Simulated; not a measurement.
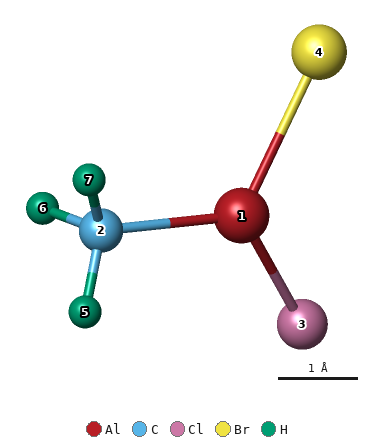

Figure 1. The input geometry (ball-and-stick view, seen at a tilt; atoms are numbered from 1 in the order of the input). Sticks mark near contacts. Bond lengths as drawn: Al–Br 2.30 Å, Al–C 1.93 Å, Al–Cl 2.10 Å and C–H 1.09 Å.

**CH₃AlBrCl: geometry relaxation**

CH₃AlBrCl, computed with RKS PBE0-D4/def2-TZVP.

Figures and captions count atoms from 1; the log counts them from 0 in places.

### What the program printed
```
Functional definition: PBE0
  name "PBE0"
  cite "Adamo & Barone, J. Chem. Phys. 110, 6158 (1999) doi:10.1063/1.478522"
  cite "Perdew, Burke & Ernzerhof, Phys. Rev. Lett. 77, 3865 (1996) doi:10.1103/PhysRevLett.77.3865"
  parent pbe
  parameter a = 0.25
  parameter kappa = 0.804
  parameter beta = 0.06672455060314922
  exchange = (1 - a)*pbe_x(kappa = kappa, mu = beta*pi^2/3) + a*exact_x
  correlation = pbe_c(beta = beta)
1272 factors; their error is unknown
mean field evaluation 1: about -90233.7023 eV, gradient 5.2e1 eV
mean field evaluation 2: about -90230.4236 eV, gradient 5.8e1 eV
mean field evaluation 4: about -90239.8136 eV, gradient 2.8e0 eV
mean field evaluation 8: about -90239.8285 eV, gradient 4.1e-2 eV
mean field evaluation 16: about -90240.3081 eV, gradient 1.2e-4 eV
mean field -90240.30811769 eV, -3316.2701562473 hartree, gradient 1.6e-5 eV, S^2 0.000000; 0 other end points of the search recorded, 0 dependent functions left out
the calculation of the forces begins
reference -90240.30814726 eV, -3316.2701573340 hartree; 37, 37 occupied and 134, 134 virtual orbitals, 1272 factors
relax step   1: F+E_penalty+E_count = -90240.45053449 eV  Δ(F+E_penalty+E_count) = +0.000e0 eV  max|allowed force component| = 9.693e-1 eV/Å  Δτ_max = 0.0000 Å  (27 SCF iters, accepted)
these checks for a lower state are left out or cut short: starts, cluster_reference, orbital_swaps, neighbouring_geometries, increment
1272 factors; their error is unknown
mean field -90240.40383322 eV, -3316.2736737283 hartree, gradient 4.9e-6 eV, S^2 0.000000; 0 other end points of the search recorded, 0 dependent functions left out
the calculation of the forces begins
reference -90240.40386275 eV, -3316.2736748133 hartree; 37, 37 occupied and 134, 134 virtual orbitals, 1272 factors
relax step   2: F+E_penalty+E_count = -90240.54595614 eV  Δ(F+E_penalty+E_count) = -9.542e-2 eV  max|allowed force component| = 1.826e-1 eV/Å  Δτ_max = 0.1466 Å  (29 SCF iters, accepted)
these checks for a lower state are left out or cut short: starts, cluster_reference, orbital_swaps, neighbouring_geometries, increment
1272 factors; their error is unknown
mean field evaluation 32: about -90240.4126 eV, gradient 1.4e-5 eV
mean field -90240.41261821 eV, -3316.2739965708 hartree, gradient 1.4e-5 eV, S^2 0.000000; 0 other end points of the search recorded, 0 dependent functions left out
the calculation of the forces begins
reference -90240.41264773 eV, -3316.2739976554 hartree; 37, 37 occupied and 134, 134 virtual orbitals, 1272 factors
relax step   3: F+E_penalty+E_count = -90240.55526631 eV  Δ(F+E_penalty+E_count) = -9.310e-3 eV  max|allowed force component| = 7.301e-2 eV/Å  Δτ_max = 0.0353 Å  (29 SCF iters, accepted)
these checks for a lower state are left out or cut short: starts, cluster_reference, orbital_swaps, neighbouring_geometries, increment
1272 factors; their error is unknown
mean field -90240.41454316 eV, -3316.2740673111 hartree, gradient 1.4e-5 eV, S^2 0.000000; 0 other end points of the search recorded, 0 dependent functions left out
the calculation of the forces begins
reference -90240.41457269 eV, -3316.2740683965 hartree; 37, 37 occupied and 134, 134 virtual orbitals, 1272 factors
relax step   4: F+E_penalty+E_count = -90240.55725809 eV  Δ(F+E_penalty+E_count) = -1.992e-3 eV  max|allowed force component| = 8.680e-2 eV/Å  Δτ_max = 0.0301 Å  (30 SCF iters, accepted)
these checks for a lower state are left out or cut short: starts, cluster_reference, orbital_swaps, neighbouring_geometries, increment
1272 factors; their error is unknown
mean field -90240.41454554 eV, -3316.2740673986 hartree, gradient 1.3e-5 eV, S^2 0.000000; 0 other end points of the search recorded, 0 dependent functions left out
the calculation of the forces begins
reference -90240.41457508 eV, -3316.2740684842 hartree; 37, 37 occupied and 134, 134 virtual orbitals, 1272 factors
relax step   5: F+E_penalty+E_count = -90240.55721135 eV  Δ(F+E_penalty+E_count) = +4.674e-5 eV  max|allowed force component| = 1.036e-1 eV/Å  Δτ_max = 0.0112 Å  (30 SCF iters, rejected (line search))
these checks for a lower state are left out or cut short: starts, cluster_reference, orbital_swaps, neighbouring_geometries, increment
1272 factors; their error is unknown
mean field -90240.41477754 eV, -3316.2740759246 hartree, gradient 1.3e-5 eV, S^2 0.000000; 0 other end points of the search recorded, 0 dependent functions left out
the calculation of the forces begins
reference -90240.41480708 eV, -3316.2740770102 hartree; 37, 37 occupied and 134, 134 virtual orbitals, 1272 factors
relax step   6: F+E_penalty+E_count = -90240.55746198 eV  Δ(F+E_penalty+E_count) = -2.039e-4 eV  max|allowed force component| = 5.790e-3 eV/Å  Δτ_max = 0.0055 Å  (30 SCF iters, accepted)
these checks for a lower state are left out or cut short: starts, cluster_reference, orbital_swaps, neighbouring_geometries, increment
1272 factors; their error is unknown
mean field -90240.41481675 eV, -3316.2740773656 hartree, gradient 1.3e-5 eV, S^2 0.000000; 0 other end points of the search recorded, 0 dependent functions left out
the calculation of the forces begins
reference -90240.41484630 eV, -3316.2740784513 hartree; 37, 37 occupied and 134, 134 virtual orbitals, 1272 factors
relax step   7: F+E_penalty+E_count = -90240.55748975 eV  Δ(F+E_penalty+E_count) = -2.777e-5 eV  max|allowed force component| = 2.693e-3 eV/Å  Δτ_max = 0.0049 Å  (30 SCF iters, accepted)
1272 factors; their error is unknown
mean field evaluation 64: about -90240.4148 eV, gradient 1.2e-4 eV
```

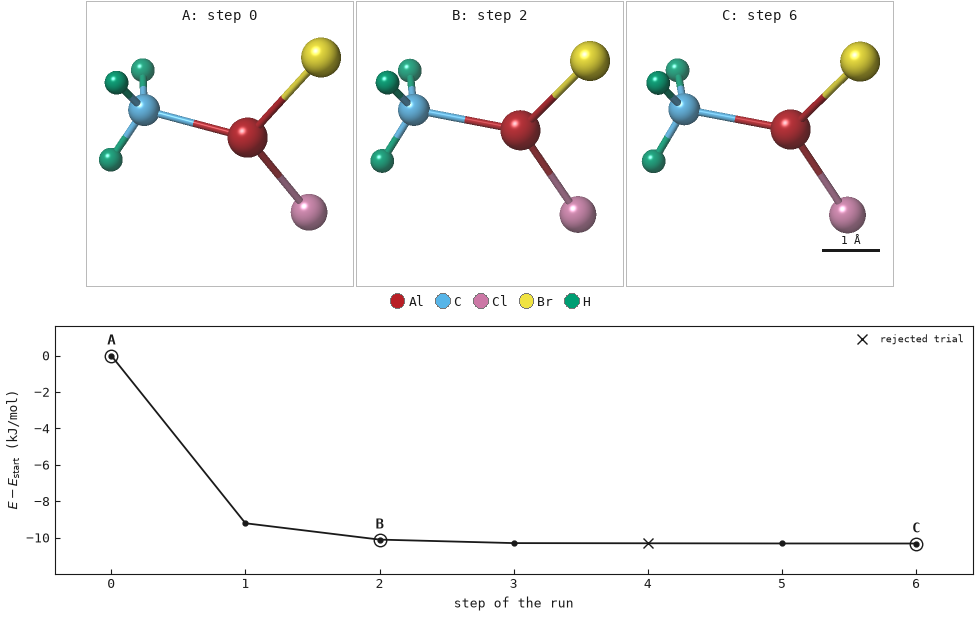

Figure 2. Frames of the relaxation (ball-and-stick view, seen at a tilt) above the curves, on which the letters mark them (the first geometry is step 0 here and step 1 in the log).

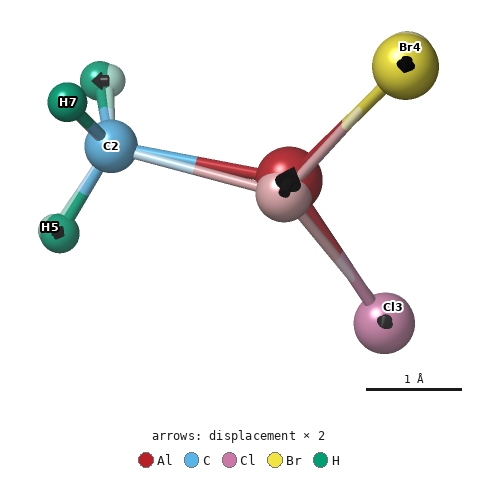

Figure 3. Start (faint) and end (solid) with the displacements as black arrows, magnified 2 times (ball-and-stick view, seen at a tilt). The two geometries are laid on each other by the best rigid fit. Over 6 geometry steps the energy falls by 10.3 kJ/mol. Largest force component: 0.97 eV/Å at the start, 0.0027 eV/Å at the end. The line search rejected the trial step at point 4 (counted from 0) and went back. Al1 moves most after the best rigid fit: 0.20 Å. Largest moves by element: Al 0.20 Å, Br 0.10 Å, H 0.09 Å, Cl 0.08 Å, C 0.02 Å. Among the contacts that change: Al1–Br4 2.297 → 2.249 Å, Al1–Cl3 2.103 → 2.091 Å. Among the angles that change: C2–Al1–Br4 119.6° → 122.0°. (Atoms are counted from 1 in the order of the input.)

```
mean field -90240.41481675 eV, -3316.2740773656 hartree, gradient 1.3e-5 eV, S^2 0.000000; 1 other end points of the search recorded, 0 dependent functions left out
the calculation of the forces begins
reference -90240.41484630 eV, -3316.2740784513 hartree; 37, 37 occupied and 134, 134 virtual orbitals, 1272 factors
Total energy: -90240.55751929 eV, -3316.2793215872 hartree
Atom 0 at    -0.660559     0.124274     0.526759 Å, force    -0.000664    -0.000900     0.002693 eV/Å
Atom 1 at    -0.392936     0.236949    -1.380427 Å, force    -0.001263     0.000217    -0.002663 eV/Å
Atom 2 at    -0.883214     1.839642     1.701376 Å, force     0.000158     0.000598    -0.000458 eV/Å
Atom 3 at    -0.778754    -1.849786     1.598706 Å, force     0.000230     0.000287    -0.000823 eV/Å
Atom 4 at     0.174242     1.131605    -1.646782 Å, force     0.000032     0.000808     0.000413 eV/Å
Atom 5 at    -1.360704     0.298641    -1.888264 Å, force     0.001592    -0.000189     0.000918 eV/Å
Atom 6 at     0.126332    -0.643686    -1.763550 Å, force    -0.000087    -0.000821    -0.000081 eV/Å
Dipole moment:     0.061282     0.019166    -0.409262 e Å
```

### Trajectory as extended XYZ (Å, eV, eV/Å), 7 frames, from step=1 to step=7
```
7
Properties=species:S:1:pos:R:3:forces:R:3 step=1 energy=-90240.45053
Al   -0.4632    0.1502    0.5505   -0.9693  -0.3884   0.2069
C    -0.3753    0.2378   -1.3772    0.4564   0.0540  -0.0219
Cl   -0.9630    1.8394    1.6991    0.2820  -0.1248  -0.0763
Br   -0.8717   -1.8634    1.5785    0.3098   0.4699  -0.2004
H     0.1544    1.1347   -1.7085   -0.0152  -0.0149  -0.0434
H    -1.3837    0.2768   -1.7996   -0.0500  -0.0090   0.1485
H     0.1268   -0.6379   -1.7950   -0.0137   0.0133  -0.0135
7
Properties=species:S:1:pos:R:3:forces:R:3 step=2 energy=-90240.54596
Al   -0.6079    0.1317    0.5363   -0.1119  -0.0393   0.0494
C    -0.3666    0.2393   -1.3819    0.0730   0.0045   0.1187
Cl   -0.9226    1.8473    1.7068    0.0731  -0.1379  -0.0903
Br   -0.8125   -1.8614    1.5916    0.0608   0.1826  -0.0846
H     0.1781    1.1322   -1.6990   -0.0393  -0.0223   0.0638
H    -1.3707    0.2931   -1.8135   -0.0263   0.0048  -0.0971
H     0.1265   -0.6446   -1.7924   -0.0295   0.0076   0.0401
7
Properties=species:S:1:pos:R:3:forces:R:3 step=3 energy=-90240.55527
Al   -0.6414    0.1266    0.5307    0.0050   0.0445  -0.0375
C    -0.3770    0.2381   -1.3802   -0.0730  -0.0025   0.0476
Cl   -0.9012    1.8403    1.7036    0.0179  -0.0260  -0.0199
Br   -0.7928   -1.8496    1.5914    0.0105  -0.0149   0.0110
H     0.1776    1.1322   -1.6726   -0.0083  -0.0031   0.0267
H    -1.3669    0.2956   -1.8485    0.0501   0.0026  -0.0397
H     0.1260   -0.6457   -1.7766   -0.0021  -0.0006   0.0119
7
Properties=species:S:1:pos:R:3:forces:R:3 step=4 energy=-90240.55726
Al   -0.6573    0.1245    0.5280    0.0118   0.0131  -0.0180
C    -0.3879    0.2376   -1.3792   -0.0868  -0.0060  -0.0171
Cl   -0.8868    1.8402    1.6999   -0.0002   0.0049   0.0066
Br   -0.7815   -1.8501    1.5954   -0.0006  -0.0141   0.0100
H     0.1749    1.1323   -1.6526    0.0083   0.0052   0.0048
H    -1.3627    0.2977   -1.8782    0.0574  -0.0004   0.0147
H     0.1258   -0.6445   -1.7656    0.0101  -0.0027  -0.0010
7
Properties=species:S:1:pos:R:3:forces:R:3 step=5 energy=-90240.55721 accepted=F
Al   -0.6576    0.1244    0.5274   -0.0237  -0.0009   0.0092
C    -0.3962    0.2362   -1.3802    0.1036   0.0161   0.0089
Cl   -0.8834    1.8398    1.7019    0.0059  -0.0034  -0.0029
Br   -0.7801   -1.8498    1.5987    0.0053   0.0017  -0.0001
H     0.1739    1.1290   -1.6473   -0.0151   0.0171   0.0095
H    -1.3608    0.2988   -1.8891   -0.0544  -0.0055  -0.0250
H     0.1286   -0.6408   -1.7636   -0.0216  -0.0252   0.0005
7
Properties=species:S:1:pos:R:3:forces:R:3 step=6 energy=-90240.55746
Al   -0.6583    0.1247    0.5273   -0.0013   0.0001   0.0005
C    -0.3912    0.2371   -1.3799   -0.0003  -0.0003  -0.0032
Cl   -0.8852    1.8402    1.7009    0.0018   0.0001   0.0008
Br   -0.7802   -1.8501    1.5970    0.0014  -0.0006   0.0018
H     0.1745    1.1318   -1.6494   -0.0014  -0.0034   0.0035
H    -1.3613    0.2981   -1.8835    0.0001   0.0009  -0.0058
H     0.1261   -0.6442   -1.7646   -0.0002   0.0031   0.0024
7
Properties=species:S:1:pos:R:3:forces:R:3 step=7 energy=-90240.55749
Al   -0.6606    0.1243    0.5268   -0.0007  -0.0009   0.0027
C    -0.3929    0.2369   -1.3804   -0.0013   0.0002  -0.0027
Cl   -0.8832    1.8396    1.7014    0.0002   0.0006  -0.0005
Br   -0.7788   -1.8498    1.5987    0.0002   0.0003  -0.0008
H     0.1742    1.1316   -1.6468    0.0000   0.0008   0.0004
H    -1.3607    0.2986   -1.8883    0.0016  -0.0002   0.0009
H     0.1263   -0.6437   -1.7635   -0.0001  -0.0008  -0.0001
```

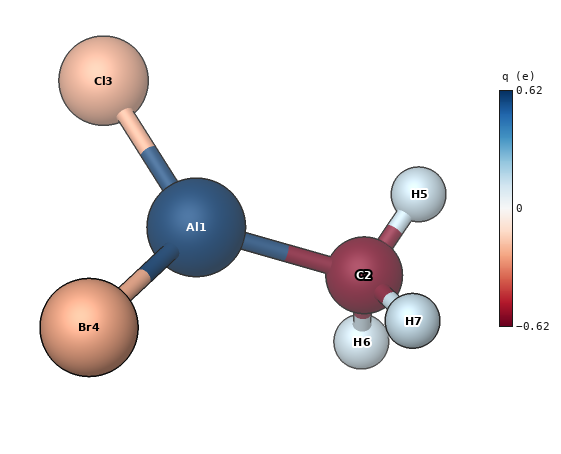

Figure 4. Mulliken charges, as the colour of each atom (ball-and-stick view, seen at a tilt; atoms are numbered from 1 in the order of the input). By element: Al +0.59, C −0.59, Cl −0.24, Br −0.23 and H +0.15 to +0.16 e.

This output came from the following input.

### The input
```yaml
crystal:
  periodic: [false, false, false]
  atoms:
    - {symbol: Al, position_ang: [-0.463224, 0.150189, 0.550522]}
    - {symbol: C, position_ang: [-0.375297, 0.237776, -1.377225]}
    - {symbol: Cl, position_ang: [-0.962962, 1.839419, 1.699121]}
    - {symbol: Br, position_ang: [-0.871654, -1.863404, 1.578528]}
    - {symbol: H, position_ang: [0.154429, 1.134737, -1.708505]}
    - {symbol: H, position_ang: [-1.383687, 0.276809, -1.799614]}
    - {symbol: H, position_ang: [0.126803, -0.637887, -1.795009]}
basis:
  gaussian: {orbitals: def2-TZVP}
hamiltonian: {xc: pbe0, dispersion: d4}
relax: {f_tol: 0.005, max_steps: 200}
```

Launch command:
```bash
dft run in.yaml --threads 8 --pin off --events-out ev --progress --plain --max-ram 19148MiB
```

### Key numbers

| quantity | value |
| --- | --- |
| outcome | converged |
| total energy | −90240.5575 eV |
| mean-field energy | −90240.4148 eV |
| dispersion energy | −0.1427 eV |
| SCF solution under orbital rotations | stable |
| largest force (length of the vector) at the end | 0.003 eV/Å |
| dipole moment | 1.99 D |
| hardware | 8 threads of Arm Neoverse V1, 23 GiB of memory available, shared host |
| wall time | 13 s (CPU time 90 s) |
| peak memory | 0.52 GiB |
